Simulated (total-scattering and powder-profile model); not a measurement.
# G(r) of Mg₂Cu₃Si with X-rays and with neutrons

Mg₂Cu₃Si (space group P6₃/mmc, No. 194), a = 4.972 Å and c = 7.805 Å (computed by DFT). Both functions were computed from this structure, cut at Q = 18 Å⁻¹.

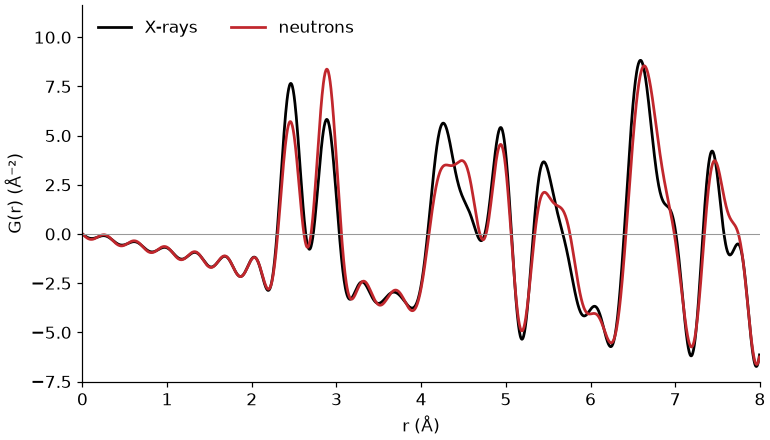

Every pair of atoms contributes at the same distance to both curves, but not with the same weight, since it counts by the product of what both atoms scatter. Cu–Cu pairs, nearest at 2.46 Å, have a weight of 1.94 with X-rays and 1.48 with neutrons (1 would be a pair of average scatterers). X-rays weigh atoms by their electrons (Cu 29, Si 14 and Mg 12), neutrons by nuclear scattering lengths (Cu 7.7 fm, Si 4.1 fm and Mg 5.4 fm). The run says nothing on whether this crystal structure is the stable one.
